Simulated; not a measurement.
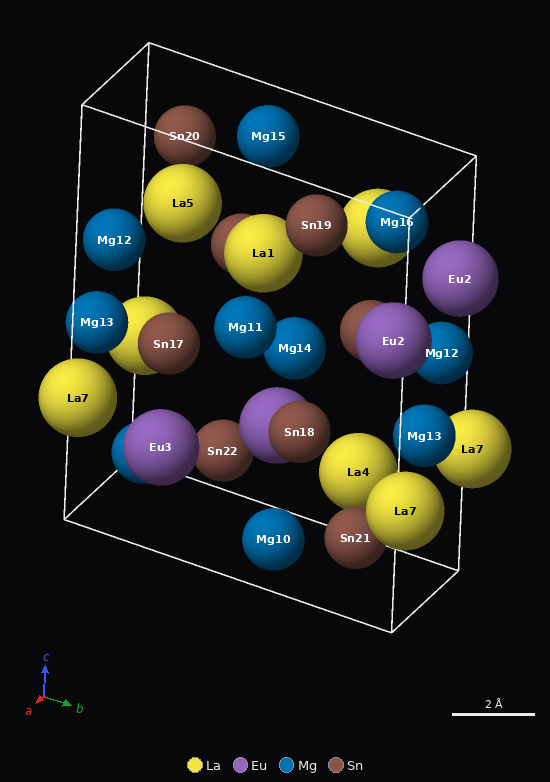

Figure 1. The input geometry (spheres-only view of the cell of the calculation, seen slightly off an axis; atoms are numbered from 1 in the order of the input). An atom can appear more than once, as a periodic image.

**Run report: La5Eu3Mg8Sn8, single-point calculation (part 1 of 2)**

System: La5Eu3Mg8Sn8 (24 atoms in the cell).
Method: DFT PBE, scalar-relativistic, plane waves, PAW, spin-polarised.

The structure derives from an entry of the Crystallography Open Database. It belongs to a series of runs on one base structure; here: search for the state of the open shells. Figures and captions count atoms from 1; the log counts them from 0 in places.

## Input file
```yaml
crystal:
  lattice:
    - [7.8667097832, 4.7627081542, 0.0]
    - [-7.8667097832, 4.7627081542, 0.0]
    - [0.0, -4.7627081542, 9.1042425798]
  atoms:
    - { symbol: La, position: [0.4809030886, 0.4648743494, 0.6912512022] }
    - { symbol: Eu, position: [0.9793486998, 0.9640770277, 0.6916667714], spin: 6.0 }
    - { symbol: Eu, position: [0.7146537187, 0.2272409117, 0.1933877437], spin: 6.0 }
    - { symbol: La, position: [0.2191394538, 0.7283876744, 0.1961855208] }
    - { symbol: La, position: [0.7802539767, 0.272901388, 0.8041721653] }
    - { symbol: La, position: [0.2845868481, 0.7680796726, 0.8055466383] }
    - { symbol: La, position: [0.0187475152, 0.0290541339, 0.3044490143] }
    - { symbol: Eu, position: [0.5243663744, 0.5376528298, 0.3025163052], spin: 6.0 }
    - { symbol: Mg, position: [0.2377625855, 0.0806622726, 0.0697880408] }
    - { symbol: Mg, position: [0.7356744841, 0.5814886358, 0.0714083643] }
    - { symbol: Mg, position: [0.8327020251, 0.4883794907, 0.5715727302] }
    - { symbol: Mg, position: [0.329716777, 0.9844275569, 0.5701509537] }
    - { symbol: Mg, position: [0.6621692007, 0.0078542269, 0.4268689056] }
    - { symbol: Mg, position: [0.1688204069, 0.5107802374, 0.4278351125] }
    - { symbol: Mg, position: [0.2604026458, 0.4212323688, 0.9282244251] }
    - { symbol: Mg, position: [0.7657891172, 0.917638968, 0.9329085468] }
    - { symbol: Sn, position: [0.4564689999, 0.1871520183, 0.3940936907] }
    - { symbol: Sn, position: [0.9573470558, 0.6891774568, 0.3933081424] }
    - { symbol: Sn, position: [0.9370536938, 0.709440452, 0.8935504595] }
    - { symbol: Sn, position: [0.4353087614, 0.2044285319, 0.8950935003] }
    - { symbol: Sn, position: [0.5673711712, 0.7957631565, 0.1081996531] }
    - { symbol: Sn, position: [0.0605935918, 0.287429592, 0.1041767643] }
    - { symbol: Sn, position: [0.0390263943, 0.3133503947, 0.6050165533] }
    - { symbol: Sn, position: [0.5401023663, 0.8099997511, 0.6069247685] }
basis:
  ecutwfc: 420
kpoints:
  mp_grid: { grid: [1, 1, 1], shift: [0.0, 0.0, 0.0] }
hamiltonian:
  xc: pbe
scf:
  occupations: { method: gaussian, width: 0.05 }
output:
  forces: true
  stress: true
  eigenvalues: true
  populations: true
  hubbard: { sites: [{ species: Eu, l: f }] }
magnetization:
  spin_polarized: true
```

Hardware: 8 threads of Arm Neoverse V2, 24 GiB of memory available, shared host.

Launch command:
```bash
dft run input.yaml --threads 8 --pin off --max-ram 14336MiB --backend cpu --events-out ev --progress --plain --runs-dir out
```

## The program's output
```
Warning: where an SCF of this run starts from atoms to list the orders of its open shells, Eu (sites 1, 2, 7, from 0) starts with 6.32 μB on its 4f shell, in the place of the 6.00 μB that the deck gives it: an open f shell starts with all that it can hold by Hund's first rule. To start from spheres of the given moment, type scf.initial_density.shell_occupations: []
La: projections on atomic orbitals take those of the free atom [Kr 4d10] 4f0 5s2 5p6 5d1 6s2, of charge +0.00 (hamiltonian.pseudopotentials.projection_atoms); the dataset's partial waves leave at most 1.9e-5 of an orbital's norm unspanned inside its sphere
Eu: projections on atomic orbitals take those of the free atom [Kr 4d10] 4f7 5s2 5p6 5d0 6s2, of charge +0.00 (hamiltonian.pseudopotentials.projection_atoms); the dataset's partial waves leave at most 1.0e-3 of an orbital's norm unspanned inside its sphere
Engine: dft, aarch64-unknown-linux-gnu
Pseudopotentials: kind: paw
Pseudopotential: La, paw, valence charge 11, recommended cutoff 420 eV (normal), La.paw
Pseudopotential: Eu, paw, valence charge 17, recommended cutoff 420 eV (normal), Eu.paw
Pseudopotential: Mg, paw, valence charge 10, recommended cutoff 420 eV (normal), Mg.paw
Pseudopotential: Sn, paw, valence charge 14, recommended cutoff 420 eV (normal), Sn.paw
Functional definition: PBE
  parameter kappa = 0.804
  parameter beta = 0.06672455060314922
  exchange = pbe_x(kappa = kappa, mu = beta*pi^2/3)
  correlation = pbe_c(beta = beta)
Crystal: 24 atoms, lattice volume = 682.214 Å³
Basis set: ecut = 420 eV, 13343 PW (Γ), exchange–correlation on 128×128×144 points (8 copies of the dense FFT grid, shifted against one another)
Bands: 190, of which v1, the nominal top of the filled ones, is band 149 counted from 1 (148 counted from 0)
Symmetry: 1 space group operations
Space group: P1 (ITA 1), of the structure as read, at distance tolerance 8.8e-5 Å
Magnetic group: BNS 1.1 (UNI 1), of the structure as read, at distance tolerance 8.8e-5 Å
k-points: 1
Non-local potential: La, projectors of the file, l = 0: 3, l = 1: 2, l = 2: 2, l = 3: 3
Non-local potential: Eu, projectors of the file, l = 0: 3, l = 1: 2, l = 2: 2, l = 3: 3
Non-local potential: Mg, projectors of the file, l = 0: 3, l = 1: 2, l = 2: 1
Non-local potential: Sn, projectors of the file, l = 0: 2, l = 1: 2, l = 2: 2, l = 3: 2
PAW form: soft (Blöchl's): semilocal exchange-correlation on the pseudo side does not see the compensation charge
PAW one-centre angular grid: La, 590 points (default); XC on 64 Gauss nodes
PAW one-centre angular grid: Eu, 590 points (default); XC on 64 Gauss nodes
PAW one-centre angular grid: Mg, 110 points (default); XC on 64 Gauss nodes
PAW one-centre angular grid: Sn, 590 points (default); XC on 64 Gauss nodes
Initial density: superposition of atomic densities (chi_scale 0.1, normalization cell, long waves kept (reshape's long-wave potential 0.03 eV rms))
Starting moments: Σ|m| = 18 μB on 3 of 24 sites
Initial wavefunctions: pseudopotential atomic-orbital guess
Functional: x = pbe(κ = 0.804, μ = 0.2195149727645171), c = pbe(β = 0.06672455060314922)
SCF iter   1: F=—  HF=-121148.998270 eV  |F-HF|=—  |Δ(HF+E_count)|=         —  Δρ=3.02e-2 (↑3.02e-2 ↓2.35e-2)  dr2=5.94e1  dr2_m=1.28e0  M=19.928 μB ∫|m|=20.698 μB  β_m=0.30  ethr=3.10e-3  ⟨swp⟩=6.0  Hψ=1430  notcnv=0
Mixer restart at iter 1: flushing history
preconditioner: auto → Kerker (q_TF=auto, 2.377 Å⁻¹)  [metal: Δε(μ)=0.035 eV  Ē_g=12.362 eV  σ=0.050 eV  W_gap=0.38  n_scr=160 (ndim 8)  ℏωp=20.6 eV  f_vac=0.000  D(μ)=47.40/eV (n_scr^D=522)]
spin=Collinear: Kerker preconditioning applied to the charge; magnetization (m = ρ↑ − ρ↓) channel mixes plain (no charge-response kernel on spin).
SCF iter   2: F=—  HF=-121144.833519 eV  |F-HF|=—  |Δ(HF+E_count)|=    4.16e0  Δρ=1.84e-2 (↑1.84e-2 ↓1.37e-2)  dr2=1.77e1  dr2_m=5.32e-1  M=20.307 μB ∫|m|=20.979 μB  β_m=0.42  ethr=3.10e-3  ⟨swp⟩=6.0  Hψ=717  notcnv=0  defer=44
SCF iter   3: F=—  HF=-121143.691542 eV  |F-HF|=—  |Δ(HF+E_count)|=    1.14e0  Δρ=9.28e-3 (↑9.28e-3 ↓6.95e-3)  dr2=4.20e0  dr2_m=1.26e-1  M=21.231 μB ∫|m|=22.103 μB  β_m=0.50  ethr=3.10e-3  ⟨swp⟩=5.5  Hψ=585  notcnv=0  defer=49
SCF iter   4: F=—  HF=-121143.884987 eV  |F-HF|=—  |Δ(HF+E_count)|=   1.93e-1  Δρ=5.16e-3 (↑5.16e-3 ↓3.87e-3)  dr2=8.23e-1  dr2_m=4.56e-2  M=22.537 μB ∫|m|=23.742 μB  β_m=0.68  ethr=1.41e-3  ⟨swp⟩=4.0  Hψ=563  notcnv=0  defer=49
SCF iter   5: F=—  HF=-121144.104290 eV  |F-HF|=—  |Δ(HF+E_count)|=   2.19e-1  Δρ=2.57e-3 (↑2.57e-3 ↓2.22e-3)  dr2=2.11e-1  dr2_m=1.53e-2  M=23.110 μB ∫|m|=24.323 μB  β_m=0.84  ethr=2.76e-4  ⟨swp⟩=6.0  Hψ=667  notcnv=0  defer=44
SCF iter   6: F=—  HF=-121144.249002 eV  |F-HF|=—  |Δ(HF+E_count)|=   1.45e-1  Δρ=2.29e-3 (↑2.29e-3 ↓1.10e-3)  dr2=7.38e-2  dr2_m=9.92e-3  M=24.066 μB ∫|m|=25.335 μB  β_m=0.78  ethr=7.07e-5  ⟨swp⟩=4.5  Hψ=759  notcnv=0  defer=44
preconditioner: auto → Resta (q_TF=auto, 2.377 Å⁻¹)  ε∞=3.3  [insulator: Δε(μ)=0.057 eV  Ē_g=13.987 eV  σ=0.050 eV  W_gap=0.57  n_scr=160 (ndim 8)  ℏωp=21.0 eV  f_vac=0.000  D(μ)=27.59/eV (n_scr^D=216)  ε∞_Penn≈3.3]
spin=Collinear: Resta preconditioning applied to the charge; magnetization (m = ρ↑ − ρ↓) channel mixes plain (no charge-response kernel on spin).
SCF iter   7: F=—  HF=-121144.276864 eV  |F-HF|=—  |Δ(HF+E_count)|=   2.79e-2  Δρ=1.46e-3 (↑1.46e-3 ↓7.82e-4)  dr2=5.66e-2  dr2_m=4.58e-3  M=24.306 μB ∫|m|=25.623 μB  β_m=0.72  ethr=2.48e-5  ⟨swp⟩=4.0  Hψ=793  notcnv=0  defer=44
SCF iter   8: F=—  HF=-121144.283984 eV  |F-HF|=—  |Δ(HF+E_count)|=   7.12e-3  Δρ=7.90e-4 (↑7.90e-4 ↓6.02e-4)  dr2=2.52e-2  dr2_m=1.96e-3  M=24.507 μB ∫|m|=25.793 μB  β_m=0.73  ethr=1.90e-5  ⟨swp⟩=4.5  Hψ=527  notcnv=0  defer=44
SCF iter   9: F=—  HF=-121144.292805 eV  |F-HF|=—  |Δ(HF+E_count)|=   8.82e-3  Δρ=4.99e-4 (↑4.99e-4 ↓4.83e-4)  dr2=1.21e-2  dr2_m=9.96e-4  M=24.658 μB ∫|m|=25.964 μB  β_m=0.72  ethr=8.45e-6  ⟨swp⟩=3.0  Hψ=545  notcnv=0  defer=48
SCF iter  10: F=—  HF=-121144.298865 eV  |F-HF|=—  |Δ(HF+E_count)|=   6.06e-3  Δρ=4.89e-4 (↑4.89e-4 ↓4.18e-4)  dr2=5.98e-3  dr2_m=9.22e-4  M=24.934 μB ∫|m|=26.216 μB  β_m=0.82  ethr=4.05e-6  ⟨swp⟩=2.0  Hψ=532  notcnv=0  defer=48
SCF iter  11: F=—  HF=-121144.306527 eV  |F-HF|=—  |Δ(HF+E_count)|=   7.66e-3  Δρ=5.17e-4 (↑5.17e-4 ↓4.16e-4)  dr2=5.66e-3  dr2_m=9.26e-4  M=25.265 μB ∫|m|=26.548 μB  β_m=0.91  ethr=2.01e-6  ⟨swp⟩=3.0  Hψ=641  notcnv=0  defer=48
SCF iter  12: F=—  HF=-121144.315947 eV  |F-HF|=—  |Δ(HF+E_count)|=   9.42e-3  Δρ=5.63e-4 (↑5.63e-4 ↓3.91e-4)  dr2=8.39e-3  dr2_m=8.96e-4  M=25.656 μB ∫|m|=26.953 μB  β_m=0.48  ethr=1.90e-6  ⟨swp⟩=3.0  Hψ=715  notcnv=0  defer=48
SCF iter  13: F=—  HF=-121144.321417 eV  |F-HF|=—  |Δ(HF+E_count)|=   5.47e-3  Δρ=3.35e-4 (↑3.35e-4 ↓2.24e-4)  dr2=1.52e-3  dr2_m=3.06e-4  M=25.834 μB ∫|m|=27.149 μB  β_m=0.81  ethr=1.90e-6  ⟨swp⟩=3.0  Hψ=683  notcnv=0  defer=48
SCF iter  14: F=—  HF=-121144.323689 eV  |F-HF|=—  |Δ(HF+E_count)|=   2.27e-3  Δρ=2.75e-4 (↑2.75e-4 ↓1.76e-4)  dr2=2.59e-3  dr2_m=1.80e-4  M=25.963 μB ∫|m|=27.320 μB  β_m=0.70  ethr=5.09e-7  ⟨swp⟩=4.0  Hψ=745  notcnv=0  defer=48
SCF iter  15: F=—  HF=-121144.323518 eV  |F-HF|=—  |Δ(HF+E_count)|=   1.71e-4  Δρ=1.57e-4 (↑1.57e-4 ↓1.16e-4)  dr2=5.63e-4  dr2_m=7.81e-5  M=25.904 μB ∫|m|=27.229 μB  β_m=0.73  ethr=5.09e-7  ⟨swp⟩=3.0  Hψ=687  notcnv=0  defer=48
SCF iter  16: F=—  HF=-121144.324032 eV  |F-HF|=—  |Δ(HF+E_count)|=   5.13e-4  Δρ=6.57e-5 (↑6.57e-5 ↓4.43e-5)  dr2=1.35e-4  dr2_m=9.92e-6  M=25.933 μB ∫|m|=27.268 μB  β_m=0.61  ethr=1.89e-7  ⟨swp⟩=2.5  Hψ=635  notcnv=0  defer=48
SCF iter  17: F=—  HF=-121144.324063 eV  |F-HF|=—  |Δ(HF+E_count)|=   3.13e-5  Δρ=3.73e-5 (↑3.73e-5 ↓2.67e-5)  dr2=3.60e-5  dr2_m=4.02e-6  M=25.948 μB ∫|m|=27.290 μB  β_m=0.68  ethr=4.53e-8  ⟨swp⟩=3.0  Hψ=684  notcnv=0  defer=48
SCF iter  18: F=—  HF=-121144.322266 eV  |F-HF|=—  |Δ(HF+E_count)|=   1.80e-3  Δρ=2.48e-5 (↑2.48e-5 ↓2.06e-5)  dr2=1.50e-5  dr2_m=2.21e-6  M=25.940 μB ∫|m|=27.277 μB  β_m=0.68  ethr=1.21e-8  ⟨swp⟩=3.0  Hψ=683  notcnv=0  defer=48
SCF iter  19: F=—  HF=-121144.322276 eV  |F-HF|=—  |Δ(HF+E_count)|=   9.53e-6  Δρ=1.45e-5 (↑1.45e-5 ↓1.19e-5)  dr2=4.38e-6  dr2_m=7.43e-7  M=25.942 μB ∫|m|=27.280 μB  β_m=0.75  ethr=5.05e-9  ⟨swp⟩=2.0  Hψ=542  notcnv=0  defer=48
SCF iter  20: F=—  HF=-121144.322280 eV  |F-HF|=—  |Δ(HF+E_count)|=   4.65e-6  Δρ=5.81e-6 (↑5.81e-6 ↓4.50e-6)  dr2=7.16e-7  dr2_m=1.09e-7  M=25.944 μB ∫|m|=27.283 μB  β_m=0.73  ethr=1.47e-9  ⟨swp⟩=3.0  Hψ=635  notcnv=0  defer=48
SCF iter  21: F=—  HF=-121144.322281 eV  |F-HF|=—  |Δ(HF+E_count)|=   8.46e-7  Δρ=2.66e-6 (↑2.66e-6 ↓1.64e-6)  dr2=2.36e-7  dr2_m=1.56e-8  M=25.945 μB ∫|m|=27.284 μB  β_m=0.66  ethr=2.40e-10  ⟨swp⟩=3.0  Hψ=682  notcnv=0  defer=48
SCF iter  22: F=—  HF=-121144.322281 eV  |F-HF|=—  |Δ(HF+E_count)|=   4.22e-8  Δρ=1.28e-6 (↑1.28e-6 ↓1.17e-6)  dr2=5.04e-8  dr2_m=5.39e-9  M=25.945 μB ∫|m|=27.284 μB  β_m=0.71  ethr=7.92e-11  ⟨swp⟩=2.0  Hψ=616  notcnv=0  defer=48
SCF iter  23: F=-121144.322281 eV  HF=-121144.322281 eV  |F-HF|=9.37e-8  |Δ(HF+E_count)|=   4.70e-8  Δρ=3.16e-6 (↑3.16e-6 ↓5.49e-7)  dr2=9.89e-8  dr2_m=1.65e-8  M=25.945 μB ∫|m|=27.284 μB  ethr=1.69e-11  ⟨swp⟩=18.5  Hψ=2701  notcnv=0
SCF 1 converged in 23 iterations: F = -121144.322281 eV  dr2 = 9.89e-8
  greatest PAW one-centre occupation: 1.000 electrons in one spin orbital (limit 2), on the Mg atom at site 11 (counted from 0), in its partial waves of l = 0
```

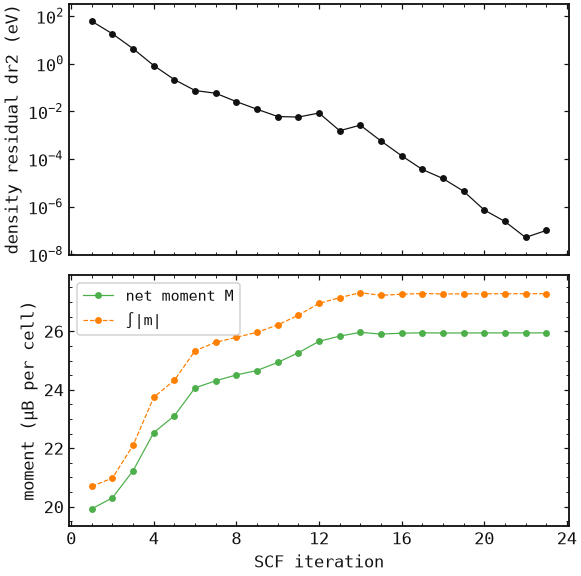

Figure 2. Convergence of the self-consistent field: density residual dr2 and magnetic moment against the SCF iteration. The residual falls almost steadily, with no more than small rises. The net moment goes from 19.9 to 25.9 μB per cell.

```
SCF converged after 23 iterations
Magnetization: 25.9448 μB (161.9724 up, 136.0276 down)
Absolute magnetization: 27.3469 μB (∫|ρ↑−ρ↓|, with the PAW one-centre terms)
Spin contamination: 0.7462 ħ² per cell (⟨S²⟩ above its minimum at these occupations)
Per-site moments (μB) at R_I (Å): [(0.24277749412598496, 1.3721491850553453), (6.892061088321472, 1.3888760694944626), (6.883615374961873, 1.3759063789950674), (0.2730359495033832, 1.385154363618307), (0.2131984606948706, 1.37957791637135), (0.2174960212764584, 1.3883687325009642), (0.2381117872006386, 1.3620568773668282), (6.88973206983552, 1.3752271065249244), (0.06433943678200206, 1.1988836496746262), (0.06164057847374071, 1.2122725410568307), (0.06901983252036338, 1.2117556059351557), (0.057257467741082965, 1.1972303405774414), (0.0762262127422907, 1.2175634369152146), (0.05995731506845641, 1.1996256973073522), (0.0618788062904299, 1.2147941553636785), (0.05977206182788739, 1.1883851142670379), (-0.029968419421834824, 1.2117556059351557), (-0.03824757761309575, 1.1972303405774414), (-0.01608268543029759, 1.1994973952321588), (-0.04113204994438818, 1.1988836496746262), (-0.025637248241399475, 1.2012591477203118), (-0.04554292087368263, 1.1883851142670379), (-0.03279411109641825, 1.2136486937966604), (-0.018389359934246164, 1.1996256973073522)]
Free energy (F): -121144.322281 eV
Harris-Foulkes:  -121144.322281 eV  (|F-HF|=9.37e-8)
Internal energy: -121144.312997 eV  (E = F + TS)
E sigma→0 (E₀):  -121144.317639 eV
Entropy (-TS):   -0.009284 eV (-0.387 meV/atom)
Fermi energy:    9.605465 eV
--- Per-component energies (eV) ---
  E_band       = -3696.854990
  E_kinetic    = 4129.291588
  E_local      = -28517.975728  (includes V_loc(G=0)·N_el)
  E_nonlocal   = 2387.568270
  E_hartree    = 12394.799101
  E_xc         = -4519.480622
  E_vxc        = -2414.856017  (∫ρ·V_xc dr)
  E_paw        = -81686.147480  (= ΣΔE_a)
  E_vpaw       = -4070.467067  (= ΣTr[D̂ρ^β])
  E_aug_tail   = -0.000026  (compensation charges beyond the density's cutoff)
  E_ewald      = -25332.368102
  E_smearing   = -0.009284  (= −TS)
  E_closure    = -0.000000  (closes the sum)
  Σ components = -121144.322281   (vs F -121144.322281, Δ=0.00e0)
```

The PBE single point behind this (24 atoms in its input) took 9.1 s on 8 threads of Arm Neoverse V2. The machine was shared, so the time is rough. The program was a development build.
